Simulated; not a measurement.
# AlBH (quartet): one geometry, many settings at scale of all distances = 1.781

Aim: run AlBH (quartet) at one geometry under a spread of methods and options, and see what each costs and gives.

Program: an electronic-structure code, Gaussian basis. Level of theory: the settings change from run to run. These are calculated values, not measurements.

20 further runs of the same task are left out: 13 that didn't finish, 7 set aside as unsound or not needed. Runs told in other sessions of the task aren't counted.

### 1 The geometry

The geometry derives from a PBE0/def2-TZVP stationary point (not a proven minimum). All distances are scaled together.

3 atoms, charge 0, spin multiplicity 4.

Atoms are counted from 1 here; the program's logs count them from 0.

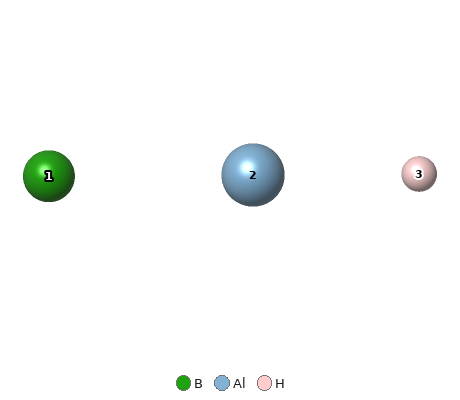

The geometry (boron green, aluminium light blue, hydrogen pink); atoms are numbered from 1 in the order of the file.

### 2 HF (ROHF)/6-31G

The input, in.yaml:

```yaml
crystal:
  periodic: [false, false, false]
  atoms:
    - {symbol: B, position_ang: [0.000000, 0.000000, 3.236077]}
    - {symbol: Al, position_ang: [0.000000, 0.000000, -0.213720]}
    - {symbol: H, position_ang: [0.000000, 0.000000, -3.022357]}
basis:
  gaussian: {orbitals: 6-31G}
magnetization: {spin_polarized: false, initial_magnetization: 3}
hamiltonian: {xc: hf}
output: {forces: true, orbitals: {seedname: orbitals}}
```

Launch:

```sh
$ dft run in.yaml --threads 1 --pin off --events-out ev --progress --plain --max-ram 2393MiB
```

The log of the run:

```text
Functional definition: HF
  name "HF"
  cite "Fock, Z. Phys. 61, 126 (1930) doi:10.1007/BF01340294"
  parent pbe
  exchange = exact_x
  correlation = 0
296 factors; integrals over basis functions are off by at most 2.2e-4 eV
mean field evaluation 1: about -7258.6109 eV, gradient 8.9e0 eV
mean field evaluation 2: about -7258.6225 eV, gradient 8.9e0 eV
mean field evaluation 4: about -7260.4579 eV, gradient 2.7e0 eV
mean field evaluation 8: about -7260.5534 eV, gradient 1.3e0 eV
mean field evaluation 16: about -7261.2823 eV, gradient 2.4e0 eV
mean field evaluation 32: about -7262.0345 eV, gradient 8.3e-1 eV
mean field evaluation 64: about -7261.9966 eV, gradient 2.0e-1 eV
mean field evaluation 96: about -7261.8202 eV, gradient 4.1e-1 eV
mean field evaluation 128: about -7258.2018 eV, gradient 8.5e0 eV
mean field evaluation 160: about -7261.6223 eV, gradient 3.2e0 eV
mean field evaluation 192: about -7260.8924 eV, gradient 6.3e0 eV
mean field evaluation 224: about -7261.2930 eV, gradient 2.2e0 eV
mean field evaluation 256: about -7260.5667 eV, gradient 1.4e-5 eV
mean field evaluation 288: about -7253.7243 eV, gradient 3.3e0 eV
mean field -7262.04982181 eV, -266.8754085572 hartree, gradient 2.7e-8 eV, S^2 3.750000; 6 other end points of the search recorded, 0 dependent functions left out
the calculation of the forces begins
reference -7262.04982181 eV, -266.8754085572 hartree; 11, 8 occupied and 13, 16 virtual orbitals, 296 factors
Total energy: -7262.04982181 eV, -266.8754085572 hartree
Atom 0 at     0.000000     0.000000     3.236077 Å, force     0.000000     0.000000    -0.088910 eV/Å
Atom 1 at     0.000000     0.000000    -0.213720 Å, force    -0.000000     0.000000     0.206804 eV/Å
Atom 2 at     0.000000     0.000000    -3.022357 Å, force     0.000000    -0.000000    -0.117894 eV/Å
Dipole moment:     0.000000     0.000000     0.187683 e Å
```

It took 0.36 s on 1 thread of INTEL XEON PLATINUM 8581C at 2.30GHz, shared host.

### 3 CASCI(3,7)/6-31G*

Changes to in.yaml since step 2:

```diff
@@ -7,5 +7,5 @@
 basis:
-  gaussian: {orbitals: 6-31G}
+  gaussian: {orbitals: "6-31G*"}
 magnetization: {spin_polarized: false, initial_magnetization: 3}
-hamiltonian: {xc: hf}
-output: {forces: true, orbitals: {seedname: orbitals}}
+correlation: {active_space: {window: {electrons: 3, orbitals: 7}, fixed_orbitals: true}}
+scf: {lower_state_search: full}
```

Launched as before.

The log of the run:

```text
Functional definition: HF
  name "HF"
  cite "Fock, Z. Phys. 61, 126 (1930) doi:10.1007/BF01340294"
  parent pbe
  exchange = exact_x
  correlation = 0
337 factors; integrals over basis functions are off by at most 4.1e-4 eV
mean field evaluation 1: about -7258.6557 eV, gradient 9.1e0 eV
mean field evaluation 2: about -7258.6641 eV, gradient 9.0e0 eV
mean field evaluation 4: about -7260.4955 eV, gradient 2.9e0 eV
mean field evaluation 8: about -7260.6005 eV, gradient 1.1e0 eV
mean field evaluation 16: about -7261.3127 eV, gradient 2.4e0 eV
mean field evaluation 32: about -7262.0734 eV, gradient 1.2e0 eV
mean field evaluation 64: about -7259.8979 eV, gradient 8.0e-3 eV
mean field evaluation 96: about -7261.9872 eV, gradient 4.9e-1 eV
mean field evaluation 128: about -7260.0521 eV, gradient 1.5e-2 eV
mean field evaluation 160: about -7261.9722 eV, gradient 1.3e0 eV
mean field evaluation 192: about -7261.9715 eV, gradient 1.2e-3 eV
mean field evaluation 224: about -7262.0097 eV, gradient 1.6e0 eV
mean field evaluation 256: about -7260.4877 eV, gradient 2.9e0 eV
mean field evaluation 288: about -7261.9715 eV, gradient 1.2e-2 eV
mean field evaluation 320: about -7261.8810 eV, gradient 2.9e0 eV
mean field evaluation 352: about -7262.0865 eV, gradient 3.1e-1 eV
mean field evaluation 384: about -7262.0793 eV, gradient 1.1e0 eV
mean field -7262.08882417 eV, -266.8768418676 hartree, gradient 9.0e-7 eV, S^2 3.750000; 26 other end points of the search recorded, 0 dependent functions left out
reference -7262.08882417 eV, -266.8768418676 hartree; 11, 8 occupied and 25, 28 virtual orbitals, 337 factors
state -7262.13355652 eV, -266.8784857512 hartree
Total energy: -7262.13355652 eV, -266.8784857512 hartree
```

Run time: 0.78 s. Hardware: 1 thread of INTEL XEON PLATINUM 8581C at 2.30GHz, shared host.

From the report: 8 determinants; active occupations 1.00, 0.98, 0.98, 0.02, 0.02, 0.00, 0.00.

### 4 NEVPT2(3,4)/6-31G

The input, in.yaml:

```yaml
crystal:
  periodic: [false, false, false]
  atoms:
    - {symbol: B, position_ang: [0.000000, 0.000000, 3.236077]}
    - {symbol: Al, position_ang: [0.000000, 0.000000, -0.213720]}
    - {symbol: H, position_ang: [0.000000, 0.000000, -3.022357]}
basis:
  gaussian: {orbitals: 6-31G}
magnetization: {spin_polarized: false, initial_magnetization: 3}
correlation: {method: sc_nevpt2, electrons: outside_noble_gas, active_space: {window: {electrons: 3, orbitals: 4}, states: [{multiplicity: 4, weights: [0.5, 1, 0.5]}], root: 0}}
```

The command is unchanged.

The log of the run:

```text
Functional definition: HF
  name "HF"
  cite "Fock, Z. Phys. 61, 126 (1930) doi:10.1007/BF01340294"
  parent pbe
  exchange = exact_x
  correlation = 0
498 factors; integrals over basis functions are off by at most 1.1e-7 eV
mean field evaluation 1: about -7258.6177 eV, gradient 8.9e0 eV
mean field evaluation 2: about -7258.6188 eV, gradient 8.9e0 eV
mean field evaluation 4: about -7260.4570 eV, gradient 2.5e0 eV
mean field evaluation 8: about -7260.5660 eV, gradient 5.2e-1 eV
mean field evaluation 16: about -7261.9169 eV, gradient 8.2e-1 eV
mean field evaluation 32: about -7262.0500 eV, gradient 3.0e-2 eV
mean field evaluation 64: about -7262.0499 eV, gradient 3.8e-5 eV
mean field evaluation 96: about -7261.9432 eV, gradient 4.0e-5 eV
mean field evaluation 128: about -7262.0197 eV, gradient 2.6e-1 eV
mean field evaluation 160: about -7261.9432 eV, gradient 3.7e-5 eV
mean field evaluation 192: about -7262.0515 eV, gradient 1.3e-1 eV
mean field evaluation 224: about -7260.5668 eV, gradient 2.9e-5 eV
mean field -7262.04993332 eV, -266.8754126551 hartree, gradient 2.5e-6 eV, S^2 3.750000; 21 other end points of the search recorded, 0 dependent functions left out
reference -7262.04993332 eV, -266.8754126551 hartree; 11, 8 occupied and 13, 16 virtual orbitals, 498 factors
state -7261.80487051 eV, -266.8664067630 hartree
state -7261.75146636 eV, -266.8644441970 hartree
state -7260.00696279 eV, -266.8003348730 hartree
state -7261.80487051 eV, -266.8664067630 hartree; corrected -7263.05319598 eV, -266.9122818781 hartree
state -7261.75146636 eV, -266.8644441970 hartree; corrected -7263.12175432 eV, -266.9148013504 hartree
state -7260.00696279 eV, -266.8003348730 hartree; corrected -7262.34336208 eV, -266.8861959635 hartree
an earlier search ended where averaged states of different weights were degenerate, so these states were given the mean of their weights and the orbitals were optimised with it; in the result, neighbours among these states lie up to 5.3e-2 eV apart
Total energy: -7263.05319598 eV, -266.9122818781 hartree
```

Wall time 0.87 s (1 thread of INTEL XEON PLATINUM 8581C at 2.30GHz, shared host).

From the report: 2 determinants; active occupations (of the averaged states) 1.00, 0.75, 0.62, 0.62.

### 5 BCCD(T) on ROHF/6-31G

The input, in.yaml:

```yaml
crystal:
  periodic: [false, false, false]
  atoms:
    - {symbol: B, position_ang: [0.000000, 0.000000, 3.236077]}
    - {symbol: Al, position_ang: [0.000000, 0.000000, -0.213720]}
    - {symbol: H, position_ang: [0.000000, 0.000000, -3.022357]}
basis:
  gaussian: {orbitals: 6-31G}
magnetization: {spin_polarized: false, initial_magnetization: 3}
hamiltonian: {pseudopotentials: {relativity: scalar}}
correlation: {method: bccd_t, electrons: valence}
scf: {omitted_lower_state_checks: [cluster_reference]}
```

Launched as before.

The log of the run:

```text
Functional definition: HF
  name "HF"
  cite "Fock, Z. Phys. 61, 126 (1930) doi:10.1007/BF01340294"
  parent pbe
  exchange = exact_x
  correlation = 0
these checks for a lower state are left out or cut short: cluster_reference
296 factors; integrals over basis functions are off by at most 2.2e-4 eV
mean field evaluation 1: about -7269.5910 eV, gradient 8.9e0 eV
mean field evaluation 2: about -7269.6025 eV, gradient 8.9e0 eV
mean field evaluation 4: about -7271.4343 eV, gradient 2.7e0 eV
mean field evaluation 8: about -7271.5294 eV, gradient 1.3e0 eV
mean field evaluation 16: about -7272.2578 eV, gradient 2.4e0 eV
mean field evaluation 32: about -7273.0100 eV, gradient 8.3e-1 eV
mean field evaluation 64: about -7270.7399 eV, gradient 1.3e-2 eV
mean field evaluation 96: about -7272.8283 eV, gradient 1.3e-1 eV
mean field evaluation 128: about -7270.9088 eV, gradient 7.9e-2 eV
mean field evaluation 160: about -7273.0251 eV, gradient 4.1e-2 eV
mean field evaluation 192: about -7272.9185 eV, gradient 8.8e-2 eV
mean field evaluation 224: about -7272.9385 eV, gradient 1.6e0 eV
mean field evaluation 256: about -7271.4236 eV, gradient 2.6e0 eV
mean field evaluation 288: about -7272.9186 eV, gradient 1.4e-2 eV
mean field -7273.02530144 eV, -267.2787499941 hartree, gradient 1.8e-6 eV, S^2 3.750000; 21 other end points of the search recorded, 0 dependent functions left out
6 core orbitals not correlated: weight in the atoms' cores, before any rotation towards them, 1.000 or more for the frozen orbitals, at most 0.000 for the correlated occupied ones
reference -7273.02530144 eV, -267.2787499941 hartree; 5, 2 occupied and 13, 16 virtual orbitals, 296 factors
second order -1.15619868 eV of doubles, -0.00983869 eV of singles
cycle   1  -1.64701593 eV  change   -4.8e-1 eV  update   8.6e-2
cycle   2  -2.03248571 eV  change   -3.9e-1 eV  update   4.4e-2
cycle   3  -2.04442730 eV  change   -1.2e-2 eV  update   1.7e-2
cycle   4  -2.06772345 eV  change   -2.3e-2 eV  update   1.4e-2
cycle   5  -2.09275908 eV  change   -2.5e-2 eV  update   1.1e-2
cycle   6  -2.07944460 eV  change    1.3e-2 eV  update   7.5e-3
cycle   7  -2.08336914 eV  change   -3.9e-3 eV  update   4.8e-3
cycle   8  -2.08512799 eV  change   -1.8e-3 eV  update   3.3e-3
cycle   9  -2.07800718 eV  change    7.1e-3 eV  update   1.6e-3
cycle  10  -2.08039724 eV  change   -2.4e-3 eV  update   8.5e-4
cycle  11  -2.07940139 eV  change    1.0e-3 eV  update   5.4e-4
cycle  12  -2.07993427 eV  change   -5.3e-4 eV  update   2.9e-4
cycle  13  -2.08000463 eV  change   -7.0e-5 eV  update   1.5e-4
cycle  14  -2.07989880 eV  change    1.1e-4 eV  update   9.4e-5
cycle  15  -2.07982329 eV  change    7.6e-5 eV  update   4.7e-5
cycle  16  -2.07985106 eV  change   -2.8e-5 eV  update   2.3e-5
cycle  17  -2.07986259 eV  change   -1.2e-5 eV  update   7.6e-6
cycle  18  -2.07986012 eV  change    2.5e-6 eV  update   3.6e-6
perturbative correction -0.04335288 eV, -0.0015931890 hartree
Total energy: -7275.14851444 eV, -267.3567766329 hartree
Relativity: scalar
Checks for a lower state left out: cluster_reference
```

Wall time 0.75 s (1 thread of INTEL XEON PLATINUM 8581C at 2.30GHz, shared host).

From the report: correlation -2.1232 eV; largest double amplitude 0.16.

### 6 CCSD(T) on ROHF/6-31G

The input, in.yaml:

```yaml
crystal:
  periodic: [false, false, false]
  atoms:
    - {symbol: B, position_ang: [0.000000, 0.000000, 3.236077]}
    - {symbol: Al, position_ang: [0.000000, 0.000000, -0.213720]}
    - {symbol: H, position_ang: [0.000000, 0.000000, -3.022357]}
basis:
  gaussian: {orbitals: 6-31G, fitting: {mean_field: def2-universal-jkfit}}
magnetization: {spin_polarized: false, initial_magnetization: 3}
correlation: {method: ccsd_t, electrons: all}
output: {forces: true}
```

Launched as before.

The log of the run:

```text
Functional definition: HF
  name "HF"
  cite "Fock, Z. Phys. 61, 126 (1930) doi:10.1007/BF01340294"
  parent pbe
  exchange = exact_x
  correlation = 0
221 factors; integrals over basis functions are off by at most 1.5e-1 eV
mean field evaluation 1: about -7258.6170 eV, gradient 8.9e0 eV
mean field evaluation 2: about -7258.4455 eV, gradient 1.6e1 eV
mean field evaluation 4: about -7260.4591 eV, gradient 3.6e0 eV
mean field evaluation 8: about -7260.5681 eV, gradient 2.7e-1 eV
mean field evaluation 16: about -7261.9422 eV, gradient 6.8e-5 eV
mean field evaluation 32: about -7260.5629 eV, gradient 5.2e-1 eV
mean field evaluation 64: about -7262.0375 eV, gradient 1.1e0 eV
mean field evaluation 96: about -7261.9905 eV, gradient 5.9e-1 eV
mean field evaluation 128: about -7261.8340 eV, gradient 1.7e-6 eV
mean field evaluation 160: about -7257.8758 eV, gradient 2.6e-2 eV
mean field evaluation 192: about -7261.9422 eV, gradient 1.2e-2 eV
mean field evaluation 224: about -7261.5316 eV, gradient 4.6e-3 eV
mean field evaluation 256: about -7258.9047 eV, gradient 2.4e0 eV
mean field evaluation 288: about -7258.9085 eV, gradient 5.4e-1 eV
mean field evaluation 320: about -7256.5800 eV, gradient 4.9e-1 eV
mean field evaluation 352: about -7261.7398 eV, gradient 1.9e0 eV
mean field evaluation 384: about -7260.9766 eV, gradient 3.4e0 eV
mean field evaluation 416: about -7258.8765 eV, gradient 5.6e-1 eV
mean field evaluation 448: about -7258.9413 eV, gradient 3.7e-1 eV
mean field evaluation 480: about -7258.3268 eV, gradient 4.1e-1 eV
mean field evaluation 512: about -7257.8461 eV, gradient 7.1e-1 eV
mean field evaluation 544: about -7256.4250 eV, gradient 6.2e0 eV
mean field evaluation 576: about -7261.8690 eV, gradient 1.8e0 eV
mean field evaluation 608: about -7261.1662 eV, gradient 3.2e0 eV
mean field evaluation 640: about -7260.5959 eV, gradient 4.4e-4 eV
mean field evaluation 672: about -7260.5652 eV, gradient 2.9e-6 eV
mean field -7262.04883873 eV, -266.8753724296 hartree, gradient 4.9e-6 eV, S^2 3.750000; 24 other end points of the search recorded, 0 dependent functions left out
mean field evaluation 704: about -7262.0633 eV, gradient 5.4e-2 eV
mean field evaluation 736: about -7261.8933 eV, gradient 2.0e-1 eV
determinant -7262.04883873 eV, -266.8753724296 hartree, with singles and doubles -7264.24693833 eV, -266.9561511000 hartree
determinant -7261.94216617 eV, -266.8714522855 hartree, with singles and doubles -7264.09771601 eV, -266.9506672809 hartree
determinant -7261.83402453 eV, -266.8674781537 hartree, with singles and doubles -7263.95902053 eV, -266.9455703163 hartree
determinant -7261.53163316 eV, -266.8563654759 hartree, with singles and doubles -7263.89236586 eV, -266.9431208024 hartree
determinant -7260.59594691 eV, -266.8219796403 hartree, with singles and doubles -7262.72225670 eV, -266.9001200837 hartree
determinant -7260.56523964 eV, -266.8208511690 hartree, with singles and doubles -7263.84789156 eV, -266.9414864020 hartree
determinant -7259.94426167 eV, -266.7980306493 hartree, with singles and doubles -7262.31145592 eV, -266.8850234335 hartree
determinant -7259.77208823 eV, -266.7917033922 hartree, with singles and doubles -7262.05060996 eV, -266.8754375212 hartree
determinant -7262.04883873 eV, -266.8753724296 hartree, with singles and doubles -7264.24928397 eV, -266.9562373009 hartree
determinant -7261.94216617 eV, -266.8714522855 hartree, with singles and doubles -7264.10297467 eV, -266.9508605334 hartree
determinant -7261.83402453 eV, -266.8674781537 hartree, with singles and doubles -7263.95927303 eV, -266.9455795953 hartree
determinant -7261.53163316 eV, -266.8563654759 hartree, with singles and doubles -7264.00015919 eV, -266.9470821341 hartree
determinant -7260.56523964 eV, -266.8208511690 hartree, with singles and doubles -7263.90932731 eV, -266.9437441239 hartree
reference -7262.04883873 eV, -266.8753724296 hartree; 11, 8 occupied and 13, 16 virtual orbitals, 221 factors
second order -1.28012225 eV of doubles, -0.01007900 eV of singles
cycle   1  -2.20044248 eV  change    2.8e-6 eV  update   5.6e-6
cycle   2  -2.20044065 eV  change    1.8e-6 eV  update   4.5e-6
cycle   3  -2.20044127 eV  change   -6.1e-7 eV  update   3.0e-6
cycle   4  -2.20044548 eV  change   -4.2e-6 eV  update   1.4e-6
cycle   5  -2.20044583 eV  change   -3.5e-7 eV  update   5.0e-7
cycle   6  -2.20044544 eV  change    3.9e-7 eV  update   2.4e-7
cycle   7  -2.20044537 eV  change    6.9e-8 eV  update   1.3e-7
cycle   8  -2.20044541 eV  change   -4.2e-8 eV  update   8.7e-8
cycle   9  -2.20044540 eV  change    8.1e-9 eV  update   5.4e-8
perturbative correction -0.03996157 eV, -0.0014685606 hartree
the calculation of the forces begins
mean field evaluation 768: about -7262.0488 eV, gradient 4.9e-6 eV
Total energy: -7264.28924570 eV, -266.9577058673 hartree
Atom 0 at     0.000000     0.000000     3.236077 Å, force     0.000000    -0.000000    -0.438841 eV/Å
Atom 1 at     0.000000     0.000000    -0.213720 Å, force    -0.000000     0.000000     0.552683 eV/Å
Atom 2 at     0.000000     0.000000    -3.022357 Å, force    -0.000000    -0.000000    -0.113842 eV/Å
Dipole moment:    -0.000000     0.000000     0.061156 e Å
```

Run time: 3.8 s. Hardware: 1 thread of INTEL XEON PLATINUM 8581C at 2.30GHz, shared host.

From the report: correlation -2.2404 eV; T1 0.029; largest double amplitude 0.16.

### 7 CCSD(T)/def2-mTZVP

Changes to in.yaml since step 6:

```diff
@@ -7,5 +7,6 @@
 basis:
-  gaussian: {orbitals: 6-31G, fitting: {mean_field: def2-universal-jkfit}}
+  gaussian: {orbitals: def2-mTZVP, fitting: {mean_field: def2-universal-jkfit}}
 magnetization: {spin_polarized: false, initial_magnetization: 3}
+hamiltonian: {xc: {name: PBE}}
 correlation: {method: ccsd_t, electrons: all}
-output: {forces: true}
+scf: {omitted_lower_state_checks: [cluster_reference]}
```

Launched as before.

The log of the run:

```text
Functional definition: PBE
  name "PBE"
  cite "Perdew, Burke & Ernzerhof, Phys. Rev. Lett. 77, 3865 (1996) doi:10.1103/PhysRevLett.77.3865"
  parent pbe
  parameter kappa = 0.804
  parameter beta = 0.06672455060314922
  exchange = pbe_x(kappa = kappa, mu = beta*pi^2/3)
  correlation = pbe_c(beta = beta)
these checks for a lower state are left out or cut short: cluster_reference
221 factors; integrals over basis functions are off by at most 1.1e0 eV
mean field evaluation 1: about -7271.7748 eV, gradient 1.7e1 eV
mean field evaluation 2: about -7271.7750 eV, gradient 1.7e1 eV
mean field evaluation 4: about -7267.8601 eV, gradient 2.1e1 eV
mean field evaluation 8: about -7274.3579 eV, gradient 7.6e0 eV
mean field evaluation 16: about -7274.7335 eV, gradient 5.4e0 eV
mean field evaluation 32: about -7275.1146 eV, gradient 2.9e-4 eV
mean field evaluation 64: about -7274.8553 eV, gradient 4.0e-1 eV
mean field evaluation 96: about -7274.4578 eV, gradient 6.7e0 eV
mean field evaluation 128: about -7274.8006 eV, gradient 6.7e-2 eV
mean field evaluation 160: about -7250.6786 eV, gradient 2.8e1 eV
mean field -7275.40287138 eV, -267.3661240781 hartree, gradient 1.7e-6 eV, S^2 3.750000; 18 other end points of the search recorded, 0 dependent functions left out
reference -7261.65634344 eV, -266.8609484938 hartree; 11, 8 occupied and 33, 36 virtual orbitals, 221 factors
second order -5.00336571 eV of doubles, -0.40030803 eV of singles
cycle   1  -5.55680634 eV  change   -7.4e-1 eV  update   9.9e-2
cycle   2  -5.86653255 eV  change   -3.1e-1 eV  update   5.4e-2
cycle   3  -6.17321603 eV  change   -3.1e-1 eV  update   3.3e-2
cycle   4  -6.18322593 eV  change   -1.0e-2 eV  update   1.4e-2
cycle   5  -6.20567278 eV  change   -2.2e-2 eV  update   9.9e-3
cycle   6  -6.20852355 eV  change   -2.9e-3 eV  update   7.9e-3
cycle   7  -6.21029992 eV  change   -1.8e-3 eV  update   6.6e-3
cycle   8  -6.24229192 eV  change   -3.2e-2 eV  update   5.0e-3
cycle   9  -6.23007414 eV  change    1.2e-2 eV  update   2.9e-3
cycle  10  -6.24052852 eV  change   -1.0e-2 eV  update   1.7e-3
cycle  11  -6.23970957 eV  change    8.2e-4 eV  update   6.7e-4
cycle  12  -6.24132903 eV  change   -1.6e-3 eV  update   3.4e-4
cycle  13  -6.24111737 eV  change    2.1e-4 eV  update   1.9e-4
cycle  14  -6.24078714 eV  change    3.3e-4 eV  update   8.0e-5
cycle  15  -6.24081890 eV  change   -3.2e-5 eV  update   3.6e-5
cycle  16  -6.24083812 eV  change   -1.9e-5 eV  update   1.6e-5
cycle  17  -6.24084530 eV  change   -7.2e-6 eV  update   7.5e-6
cycle  18  -6.24084154 eV  change    3.8e-6 eV  update   3.6e-6
perturbative correction -0.22107775 eV, -0.0081244576 hartree
WARN: these amplitudes may be one of several solutions (largest doubles amplitude 0.21, level shift 3.67 eV)
Total energy: -7268.11826273 eV, -267.0984196477 hartree
Checks for a lower state left out: cluster_reference
```

Run time: 4.3 s. Hardware: 1 thread of INTEL XEON PLATINUM 8581C at 2.30GHz, shared host.

From the report: correlation -6.4619 eV; T1 0.047; largest double amplitude 0.21. The orbitals are Kohn-Sham ones, so correlation energy and T1 don't compare with those on Hartree-Fock orbitals. The report flags that the cluster equations may have other roots.

(Part 1 of 2 ends here.)

Hardware used for the timed runs behind this: one thread of Intel Xeon Platinum 8581C. The machines were shared, and the program was a development build.
